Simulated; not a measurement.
# H_i (bond centre, by S) in Cs2S (Pnma), charge +1

How does the lattice of Cs2S (Pnma) respond to H_i (bond centre, by S) at charge +1, and which states lie at the filling edge? The model is a cell of 48 host atoms with 1 H put in.

Calculated with an electronic-structure code; plane-wave PAW DFT, LDA; relaxation and single points of a defect supercell at fixed charge in a uniform background.

## Step 1: Starting point

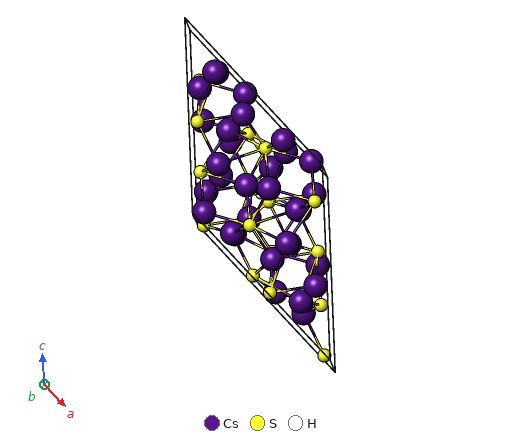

Start, viewed slightly off an axis; caesium purple, sulfur yellow, hydrogen white. H lies hidden behind other atoms in this view.

The cell holds 49 atoms: 32 Cs, 16 S and 1 H. Its edges and angles: a = 14.036 Å, b = 14.036 Å, c = 14.036 Å, α = 108.1°, β = 136.6°, γ = 87.9°. It derives from Cs2S (space group Pnma). Nearest the centre at fractional (0.257, 0.485, 0.478): H49 at 0.00 Å, S38 at 1.29 Å, Cs21 at 2.00 Å, Cs1 at 3.29 Å, Cs3 at 3.29 Å, Cs10 at 3.51 Å, Cs12 at 3.51 Å, Cs30 at 3.99 Å. The cell carries charge +1.

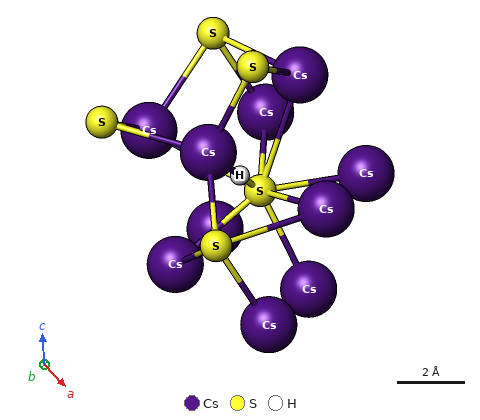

The atoms within 5 Å of the centre.

Screening for the image-charge correction: ε∞ = (4.33, 4.30, 4.49), ε0 = (10.42, 9.76, 9.45), computed on the host (DFPT, PBEsol, on the LDA cell), and a cell off the functional's own equilibrium shifts the ionic part.

The cell's shortest repeat is 10.4 Å.

## Step 2: Relaxing the atoms, LDA

Each atom starts 0.05 Å or so off its site in a random direction: a symmetric start keeps its symmetry, and would miss off-centre moves and Jahn–Teller distortions. Forces are taken at the zone centre alone. The cell holds 1 electron fewer than the neutral one, with a uniform background that keeps it neutral on the whole.

The input, qp1.relax_smeared/input.yaml:

```yaml
crystal:
  lattice:
    - [-8.24282101, 5.18628887, 10.1080325]
    - [8.24282101, -5.18628887, 10.1080325]
    - [8.24282101, 5.18628887, -10.1080325]
  atoms:
    - { symbol: Cs, position: [0.03741268, 0.39768655, 0.11027387] }
    - { symbol: Cs, position: [0.03741268, 0.89768655, 0.61027387] }
    - { symbol: Cs, position: [0.53741268, 0.39768655, 0.61027387] }
    - { symbol: Cs, position: [0.53741268, 0.89768655, 0.11027387] }
    - { symbol: Cs, position: [0.46258732, 0.10231345, 0.88972613] }
    - { symbol: Cs, position: [0.46258732, 0.60231345, 0.38972613] }
    - { symbol: Cs, position: [0.96258732, 0.10231345, 0.38972613] }
    - { symbol: Cs, position: [0.96258732, 0.60231345, 0.88972613] }
    - { symbol: Cs, position: [0.46258732, 0.07286119, 0.36027387] }
    - { symbol: Cs, position: [0.46258732, 0.57286119, 0.86027387] }
    - { symbol: Cs, position: [0.96258732, 0.07286119, 0.86027387] }
    - { symbol: Cs, position: [0.96258732, 0.57286119, 0.36027387] }
    - { symbol: Cs, position: [0.03741268, 0.42713881, 0.63972613] }
    - { symbol: Cs, position: [0.03741268, 0.92713881, 0.13972613] }
    - { symbol: Cs, position: [0.53741268, 0.42713881, 0.13972613] }
    - { symbol: Cs, position: [0.53741268, 0.92713881, 0.63972613] }
    - { symbol: Cs, position: [0.33883945, 0.14064718, 0.55180772] }
    - { symbol: Cs, position: [0.33883945, 0.64064718, 0.05180772] }
    - { symbol: Cs, position: [0.83883945, 0.14064718, 0.05180772] }
    - { symbol: Cs, position: [0.83883945, 0.64064718, 0.55180772] }
    - { symbol: Cs, position: [0.16116055, 0.35935282, 0.44819228] }
    - { symbol: Cs, position: [0.16116055, 0.85935282, 0.94819228] }
    - { symbol: Cs, position: [0.66116055, 0.35935282, 0.94819228] }
    - { symbol: Cs, position: [0.66116055, 0.85935282, 0.44819228] }
    - { symbol: Cs, position: [0.16116055, 0.21296827, 0.80180772] }
    - { symbol: Cs, position: [0.16116055, 0.71296827, 0.30180772] }
    - { symbol: Cs, position: [0.66116055, 0.21296827, 0.30180772] }
    - { symbol: Cs, position: [0.66116055, 0.71296827, 0.80180772] }
    - { symbol: Cs, position: [0.33883945, 0.28703173, 0.19819228] }
    - { symbol: Cs, position: [0.33883945, 0.78703173, 0.69819228] }
    - { symbol: Cs, position: [0.83883945, 0.28703173, 0.69819228] }
    - { symbol: Cs, position: [0.83883945, 0.78703173, 0.19819228] }
    - { symbol: S, position: [0.18119602, 0.43514067, 0.00394465] }
    - { symbol: S, position: [0.18119602, 0.93514067, 0.50394465] }
    - { symbol: S, position: [0.68119602, 0.43514067, 0.50394465] }
    - { symbol: S, position: [0.68119602, 0.93514067, 0.00394465] }
    - { symbol: S, position: [0.31880398, 0.06485933, 0.99605535] }
    - { symbol: S, position: [0.31880398, 0.56485933, 0.49605535] }
    - { symbol: S, position: [0.81880398, 0.06485933, 0.49605535] }
    - { symbol: S, position: [0.81880398, 0.56485933, 0.99605535] }
    - { symbol: S, position: [0.31880398, 0.32274862, 0.75394465] }
    - { symbol: S, position: [0.31880398, 0.82274862, 0.25394465] }
    - { symbol: S, position: [0.81880398, 0.32274862, 0.25394465] }
    - { symbol: S, position: [0.81880398, 0.82274862, 0.75394465] }
    - { symbol: S, position: [0.18119602, 0.17725138, 0.24605535] }
    - { symbol: S, position: [0.18119602, 0.67725138, 0.74605535] }
    - { symbol: S, position: [0.68119602, 0.17725138, 0.74605535] }
    - { symbol: S, position: [0.68119602, 0.67725138, 0.24605535] }
  supercell: [1, 1, 1]
  defects:
    - { interstitial: { symbol: H, position: [0.256961, 0.48465, 0.477689] } }
total_charge: 1
basis:
  ecutwfc: 340
  xc_grid: 2
hamiltonian:
  xc: lda
kpoints:
  mp_grid: { grid: [1, 1, 1] }
scf:
  occupations: { method: fermi_dirac, width: 0.01 }
  max_iter: 80
output:
  forces: true
  charged_corrections: { epsilon: [4.33, 4.3, 4.49], static_epsilon: [10.42, 9.76, 9.45] }
relax:
  f_tol: 0.01
  max_steps: 80
  random_displacement: { amplitude: 0.05, seed: 7 }
checkpoint:
  write: "../qp1.relax_smeared.run"
  compress: false
  write_wavefunctions: true
  write_every: 100000
```

Started as:

```sh
> dft run input.yaml --threads 4 --pin off --max-ram 7536MiB --backend cpu --events-out ev --progress --plain --runs-dir out
```

Numbers of over 12 decimals in the logs are rounded to 6 here.

The program printed:

```text
[... repeated set-up lines and file paths are left out, and long positions are rounded to six places ...]
Warning: basis.ecutwfc = 340 eV is below the records' recommended 420 eV, and the density's cutoff is lower with it unless basis.ecutrho_ratio is high enough to keep the records' density cutoff: compare with a run at a higher cutoff
Engine: dft, x86_64-unknown-linux-gnu
Pseudopotentials: kind: paw
Pseudopotential: Cs, paw, valence charge 9, recommended cutoff 420 eV (normal), Cs.paw
Pseudopotential: S, paw, valence charge 6, recommended cutoff 420 eV (normal), S.paw
Pseudopotential: H, paw, valence charge 1, recommended cutoff 420 eV (normal), H.paw
Functional definition: SPW92
  exchange = slater_x
  correlation = pw_c
Crystal: 49 atoms, lattice volume = 1728.459 Å³
Basis set: ecut = 340 eV, 24601 PW (Γ), exchange–correlation on 180×180×180 points (8 copies of the dense FFT grid, shifted against one another)
Bands: 241, of which v1, the nominal top of the filled ones, is band 192 counted from 1 (191 counted from 0)
Symmetry: 1 space group operations
k-points: 1
Non-local potential: Cs, projectors of the file, l = 0: 3, l = 1: 2, l = 2: 2, l = 3: 2
Non-local potential: S, projectors of the file, l = 0: 2, l = 1: 2, l = 2: 2
Non-local potential: H, projectors of the file, l = 0: 2, l = 1: 1
PAW form: soft (Blöchl's): semilocal exchange-correlation on the pseudo side does not see the compensation charge
PAW frozen core: Cs, regenerated for the run's functional, and the local potential with it (the file was generated under x = pbe(κ = 0.804, μ = 0.219515), c = pbe(β = 0.066725))
PAW frozen core: S, regenerated for the run's functional, and the local potential with it (the file was generated under x = pbe(κ = 0.804, μ = 0.219515), c = pbe(β = 0.066725))
PAW one-centre angular grid: Cs, 194 points (default); XC on 64 Gauss nodes
PAW one-centre angular grid: S, 110 points (default); XC on 64 Gauss nodes
PAW one-centre angular grid: H, 110 points (default); XC on 64 Gauss nodes
Initial density: superposition of atomic densities (neutral atoms scaled as one to the charged cell's electrons: chi_scale 0, normalization atom), corrected by the library's trained network
Initial wavefunctions: pseudopotential atomic-orbital guess
Functional: x = slater, c = lda
SCF iter   1: F=—  HF=-190143.686969 eV  |F-HF|=—  |Δ(HF+E_count)|=         —  Δρ=4.44e-3  dr2=4.99e-1  ethr=1.77e-3  ⟨swp⟩=11.0  Hψ=1421  notcnv=0
preconditioner: auto → Resta (q_TF=auto, 2.123 Å⁻¹)  ε∞=3.7  [insulator: Δε(μ)=1.991 eV  Ē_g=9.802 eV  σ=0.010 eV  W_gap=1.00  n_scr=284 (ndim 8)  ℏωp=16.0 eV  f_vac=0.000  D(μ)=0.00/eV (n_scr^D=0)  ε∞_Penn≈3.7]
SCF iter   2: F=—  HF=-190143.545411 eV  |F-HF|=—  |Δ(HF+E_count)|=   1.42e-1  Δρ=2.25e-3  dr2=9.96e-2  ethr=1.30e-4  ⟨swp⟩=2.0  Hψ=475  notcnv=0  defer=44
SCF iter   3: F=—  HF=-190143.514676 eV  |F-HF|=—  |Δ(HF+E_count)|=   3.07e-2  Δρ=4.81e-4  dr2=4.40e-3  ethr=2.59e-5  ⟨swp⟩=3.0  Hψ=393  notcnv=0  defer=44
SCF iter   4: F=—  HF=-190143.514056 eV  |F-HF|=—  |Δ(HF+E_count)|=   6.19e-4  Δρ=1.47e-4  dr2=1.02e-3  ethr=1.15e-6  ⟨swp⟩=2.0  Hψ=361  notcnv=0  defer=44
SCF iter   5: F=—  HF=-190143.514229 eV  |F-HF|=—  |Δ(HF+E_count)|=   1.73e-4  Δρ=4.44e-5  dr2=4.82e-5  ethr=2.67e-7  ⟨swp⟩=2.0  Hψ=392  notcnv=0  defer=44
SCF iter   6: F=—  HF=-190143.514237 eV  |F-HF|=—  |Δ(HF+E_count)|=   7.50e-6  Δρ=1.41e-5  dr2=5.74e-6  ethr=1.26e-8  ⟨swp⟩=2.0  Hψ=389  notcnv=0  defer=44
SCF iter   7: F=-190143.514237 eV  HF=-190143.514237 eV  |F-HF|=2.12e-7  |Δ(HF+E_count)|=   1.21e-8  Δρ=4.14e-6  dr2=5.41e-7  ethr=6.51e-10  ⟨swp⟩=4.0  Hψ=777  notcnv=0
SCF 1 converged in 7 iterations: F = -190143.514237 eV  dr2 = 5.41e-7
  greatest PAW one-centre occupation: 0.930 electrons in one spin orbital (limit 2), on the Cs atom at site 20 (counted from 0), in its partial waves of l = 0
relax step   1: F+E_penalty+E_count = -190143.51423659 eV  Δ(F+E_penalty+E_count) = +0.000e0 eV  max|allowed force component| = 1.708e0 eV/Å  Δτ_max = 0.0000 Å  (7 SCF iters, dr2 threshold 2.50e-6 eV, accepted)
[... the SCF cycles and remarks between the steps are left out from here to the last step ...]
relax step   2: F+E_penalty+E_count = -190143.98365772 eV  Δ(F+E_penalty+E_count) = -4.694e-1 eV  max|allowed force component| = 5.614e-1 eV/Å  Δτ_max = 0.1947 Å  (5 SCF iters, dr2 threshold 1.00e-4 eV, accepted)
relax step   3: F+E_penalty+E_count = -190144.11361101 eV  Δ(F+E_penalty+E_count) = -1.300e-1 eV  max|allowed force component| = 1.655e-1 eV/Å  Δτ_max = 0.0806 Å  (5 SCF iters, dr2 threshold 1.97e-5 eV, accepted)
relax step   4: F+E_penalty+E_count = -190144.15597304 eV  Δ(F+E_penalty+E_count) = -4.236e-2 eV  max|allowed force component| = 2.165e-1 eV/Å  Δτ_max = 0.2000 Å  (6 SCF iters, dr2 threshold 2.38e-6 eV, accepted)
relax step   5: F+E_penalty+E_count = -190144.19539626 eV  Δ(F+E_penalty+E_count) = -3.942e-2 eV  max|allowed force component| = 3.959e-1 eV/Å  Δτ_max = 0.2000 Å  (6 SCF iters, dr2 threshold 4.07e-6 eV, accepted)
relax step   6: F+E_penalty+E_count = -190144.22792009 eV  Δ(F+E_penalty+E_count) = -3.252e-2 eV  max|allowed force component| = 7.692e-1 eV/Å  Δτ_max = 0.1901 Å  (4 SCF iters, dr2 threshold 1.00e-4 eV, accepted)
relax step   7: F+E_penalty+E_count = -190144.27673050 eV  Δ(F+E_penalty+E_count) = -4.881e-2 eV  max|allowed force component| = 5.330e-1 eV/Å  Δτ_max = 0.2000 Å  (4 SCF iters, dr2 threshold 1.00e-4 eV, accepted)
relax step   8: F+E_penalty+E_count = -190144.32513948 eV  Δ(F+E_penalty+E_count) = -4.841e-2 eV  max|allowed force component| = 4.063e-1 eV/Å  Δτ_max = 0.1944 Å  (4 SCF iters, dr2 threshold 1.00e-4 eV, accepted)
relax step   9: F+E_penalty+E_count = -190144.36217083 eV  Δ(F+E_penalty+E_count) = -3.703e-2 eV  max|allowed force component| = 3.618e-1 eV/Å  Δτ_max = 0.2000 Å  (4 SCF iters, dr2 threshold 7.93e-5 eV, accepted)
relax step  10: F+E_penalty+E_count = -190144.39830020 eV  Δ(F+E_penalty+E_count) = -3.613e-2 eV  max|allowed force component| = 4.813e-1 eV/Å  Δτ_max = 0.1949 Å  (4 SCF iters, dr2 threshold 7.61e-5 eV, accepted)
relax step  11: F+E_penalty+E_count = -190144.41409478 eV  Δ(F+E_penalty+E_count) = -1.579e-2 eV  max|allowed force component| = 2.412e-1 eV/Å  Δτ_max = 0.0893 Å  (4 SCF iters, dr2 threshold 1.00e-4 eV, accepted)
relax step  12: F+E_penalty+E_count = -190144.42191591 eV  Δ(F+E_penalty+E_count) = -7.821e-3 eV  max|allowed force component| = 4.203e-2 eV/Å  Δτ_max = 0.1638 Å  (5 SCF iters, dr2 threshold 1.46e-5 eV, accepted)
relax step  13: F+E_penalty+E_count = -190144.41186074 eV  Δ(F+E_penalty+E_count) = +1.006e-2 eV  max|allowed force component| = 7.591e-2 eV/Å  Δτ_max = 0.0474 Å  (7 SCF iters, dr2 threshold 1.10e-7 eV, rejected (line search))
relax step  14: F+E_penalty+E_count = -190144.42506648 eV  Δ(F+E_penalty+E_count) = -3.151e-3 eV  max|allowed force component| = 1.543e-2 eV/Å  Δτ_max = 0.0230 Å  (6 SCF iters, accepted)
SCF iter   1: F=—  HF=-190144.424937 eV  |F-HF|=—  |Δ(HF+E_count)|=         —  Δρ=1.63e-4  dr2=3.24e-4  ethr=7.95e-7  ⟨swp⟩=6.0  Hψ=759  notcnv=0  defer=45
SCF iter   2: F=—  HF=-190144.424864 eV  |F-HF|=—  |Δ(HF+E_count)|=   7.29e-5  Δρ=8.24e-5  dr2=6.77e-5  ethr=8.44e-8  ⟨swp⟩=2.0  Hψ=393  notcnv=0  defer=45
SCF iter   3: F=—  HF=-190144.425209 eV  |F-HF|=—  |Δ(HF+E_count)|=   3.45e-4  Δρ=1.24e-5  dr2=3.22e-6  ethr=1.76e-8  ⟨swp⟩=2.0  Hψ=325  notcnv=0  defer=45
SCF iter   4: F=—  HF=-190144.425208 eV  |F-HF|=—  |Δ(HF+E_count)|=   4.01e-7  Δρ=3.55e-6  dr2=4.00e-7  ethr=8.39e-10  ⟨swp⟩=2.0  Hψ=356  notcnv=0  defer=45
SCF iter   5: F=-190144.425208 eV  HF=-190144.425208 eV  |F-HF|=1.12e-8  |Δ(HF+E_count)|=   4.37e-8  Δρ=1.12e-6  dr2=3.61e-8  ethr=2.60e-11  ⟨swp⟩=4.0  Hψ=819  notcnv=0
SCF 15 converged in 5 iterations: F = -190144.425208 eV  dr2 = 3.61e-8
relax step  15: F+E_penalty+E_count = -190144.42520806 eV  Δ(F+E_penalty+E_count) = -1.416e-4 eV  max|allowed force component| = 4.007e-3 eV/Å  Δτ_max = 0.0091 Å  (5 SCF iters, accepted)
NSCF: frozen V_eff on 1 k-points
the band table was solved once a step of the walk had ended and its energy, with any forces and stress, was formed, with the checks that follow a solve (1097 applications of the Hamiltonian). They found nothing against the state; [...]
SCF converged after 5 iterations
Free energy (F): -190144.425208 eV
Harris-Foulkes:  -190144.425208 eV  (|F-HF|=1.12e-8)
Internal energy: -190144.425208 eV  (E = F + TS)
E sigma→0 (E₀):  -190144.425208 eV
Fermi energy:    6.819014 eV
--- Per-component energies (eV) ---
  E_band       = -1087.205828
  E_kinetic    = 6329.112661
  E_local      = -8017.653216  (includes V_loc(G=0)·N_el)
  E_nonlocal   = 1515.670007
  E_hartree    = 2713.818233
  E_xc         = -7112.561272
  E_vxc        = -5511.953055  (∫ρ·V_xc dr)
  E_paw        = -165994.523433  (= ΣΔE_a)
  E_vpaw       = -830.016437  (= ΣTr[D̂ρ^β])
  E_aug_tail   = -0.001885  (compensation charges beyond the density's cutoff)
  E_ewald      = -19589.395262
  E_core_change = 11.108961  (= ΣΔE_core)
  E_smearing   = -0.000000  (= −TS)
  E_closure    = 0.000000  (closes the sum)
  E_deformation_potential = 13.676452  (in the stress; not in F)
  Σ components = -190144.425208   (vs F -190144.425208, Δ=0.00e0)
--- Forces (eV/Å), atoms counted from 1 ---
  atom   1  Cs    -0.00036662    -0.00083464     0.00080625
  atom   2  Cs     0.00015652     0.00026661    -0.00002517
  atom   3  Cs     0.00034633    -0.00130206     0.00089481
  [... 6 atoms left out ...]
  atom  10  Cs    -0.00027384    -0.00170467     0.00004432
  [... 1 atom left out ...]
  atom  12  Cs     0.00006645     0.00069308    -0.00011658
  [... 8 atoms left out ...]
  atom  21  Cs    -0.00069361     0.00025813     0.00006456
  [... 4 atoms left out ...]
  atom  26  Cs    -0.00032469    -0.00033975    -0.00095908
  [... 3 atoms left out ...]
  atom  30  Cs     0.00010725     0.00004257    -0.00175375
  [... 7 atoms left out ...]
  atom  38  S      0.00049603     0.00067214    -0.00400666
  [... 6 atoms left out ...]
  atom  45  S      0.00163818    -0.00023084    -0.00287702
  [... 3 atoms left out ...]
  atom  49  H      0.00203298    -0.00021436     0.00310210
  max |Σ_I F_I| component: 1.65e-5 eV/Å
--- Charged-cell corrections in eV (Makov–Payne, q = +1.000 e, ε = [10.420, 9.760, 9.450]) ---
  F (periodic)     = -190144.425208  (uncorrected; the corrections below are reported, never added to it)
  E_corr1          = +0.170875  (monopole, q²α_M/2ε̄L, of the cell on which ε is isotropic)
  F Makov-Payne    = -190144.254333  (F + E_corr1; no measured alignment; for a localised charge, not one spread in a band: unchecked)
  no potential alignment in this run, which stands beside a crystal: run the host's input off dft write-host-input, and read the two finished runs by dft place-levels (neither reads a slab, a wire or a sheet, whose cell leaves a vacuum)
--- Band table (eV) ---
  k-point 0: bands = ["-15.8112", "-15.7465", "-15.6959", "-15.6807", [... 233 left out ...] "10.1681", "10.2021", "10.2286", "10.2313"]
--- Relaxed structure (15 steps of the walk, 14 accepted, 0 SCFs on fresh bases) ---
  F+E_penalty+E_count = -190144.42520806 eV   max|allowed force component| = 4.007e-3 eV/Å
  atoms:
    - { symbol: Cs, position: [0.011374, 0.389135, 0.083094] }
    - { symbol: Cs, position: [0.038801, 0.900438, 0.613256] }
    - { symbol: Cs, position: [0.554865, 0.389094, 0.626547] }
    [... 6 atoms left out ...]
    - { symbol: Cs, position: [0.468466, 0.572449, 0.875150] }
    [... 1 atom left out ...]
    - { symbol: Cs, position: [0.946100, 0.572397, 0.352800] }
    [... 8 atoms left out ...]
    - { symbol: Cs, position: [0.152237, 0.362371, 0.458859] }
    [... 4 atoms left out ...]
    - { symbol: Cs, position: [0.157995, 0.715503, 0.296738] }
    [... 3 atoms left out ...]
    - { symbol: Cs, position: [0.338228, 0.781702, 0.692211] }
    [... 7 atoms left out ...]
    - { symbol: S, position: [0.315763, 0.556800, 0.489555] }
    [... 6 atoms left out ...]
    - { symbol: S, position: [0.185349, 0.198288, 0.261629] }
    [... 3 atoms left out ...]
    - { symbol: H, position: [0.295220, 0.457205, 0.410857] }
```

Wall time 56 s (4 threads of Intel Xeon Platinum 8488C (Sapphire Rapids), shared host); peak memory 1.4 GiB; 3.4 min of CPU time.

Relaxation path:

```csv
step,energy less that of the first step (eV),largest force component (eV/Å)
1,0.0000,1.7081
2,-0.4694,0.5614
3,-0.5994,0.1655
4,-0.6417,0.2165
5,-0.6812,0.3959
6,-0.7137,0.7692
7,-0.7625,0.5330
8,-0.8109,0.4063
9,-0.8479,0.3618
10,-0.8841,0.4813
11,-0.8999,0.2412
12,-0.9077,0.0420
13,-0.8976,0.0759
14,-0.9108,0.0154
15,-0.9110,0.0040
```

Relaxation step 13 was tried and not accepted.

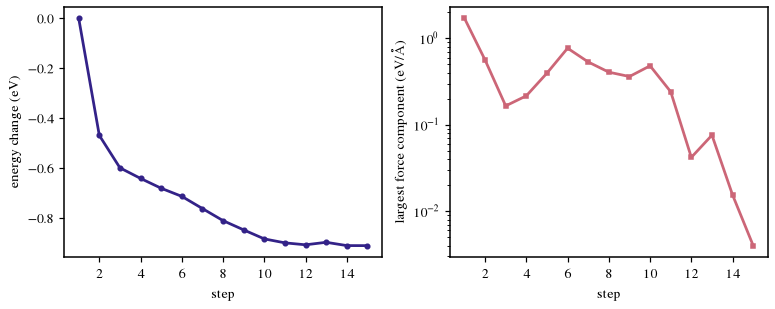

Energy and largest force along the relaxation.

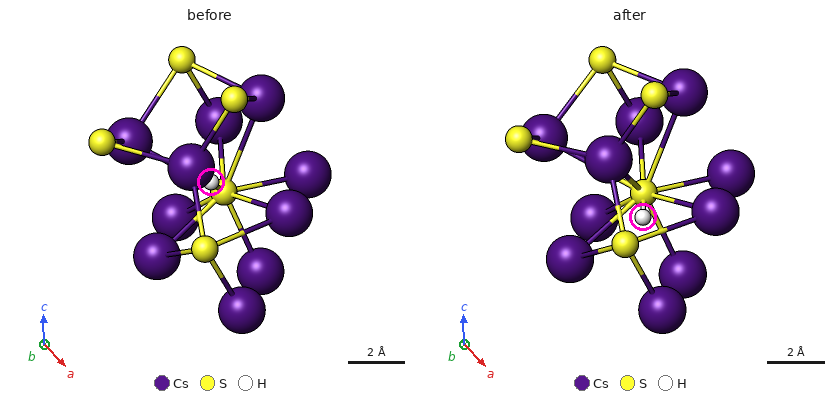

Before and after: the atoms that start within 5 Å of the centre. H49, which moves most, is ringed if it is among them.

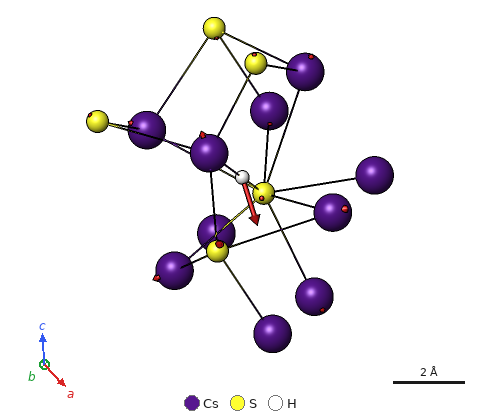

Displacements in the relaxation from the typed sites near the centre, scaled, the mean shift taken out; the longest in the cell stands for 1.35 Å.

The atoms that moved most (Å, from the sites as typed, ahead of the random displacement, the mean shift of all atoms taken out):

```csv
atom,dx,dy,dz,length
H49,-1.097,0.001,0.788,1.350
S45,0.264,0.000,0.100,0.282
Cs3,-0.085,0.226,-0.072,0.252
Cs1,-0.084,-0.225,-0.072,0.251
Cs21,0.182,0.000,-0.165,0.246
Cs10,0.067,0.117,-0.092,0.163
Cs12,0.066,-0.115,-0.093,0.162
Cs6,-0.047,-0.001,0.133,0.141
```

The largest force component ends at 0.0040 eV/Å, within the tolerance of 0.01 eV/Å. The energy fell by 0.91 eV, counted from the randomly displaced start.

Neighbours of H49 at the end:

```csv
atom,distance (Å)
S38,1.366
Cs3,2.976
Cs1,2.976
Cs21,2.996
S45,3.312
Cs6,3.525
Cs29,3.577
Cs28,4.243
Cs26,4.245
```

(Part 1 of 2 ends here.)

[Logs are printed without paths, hosts, clocks, repeated set-up lines and the standing remarks that a program may print on its own settings, such as how far it seeks lower states.]

[Hosts, paths, dates, database ids (printed as entryN), source tags and the programs' standing remarks are cut or masked in the printed files.]

[A defect's name tells the site on which it was built; relaxed atoms can leave that site.]

[For some hosts the program warned that the k-mesh of the response run may be too coarse for force constants and the static dielectric constant; such warnings are not shown here.]
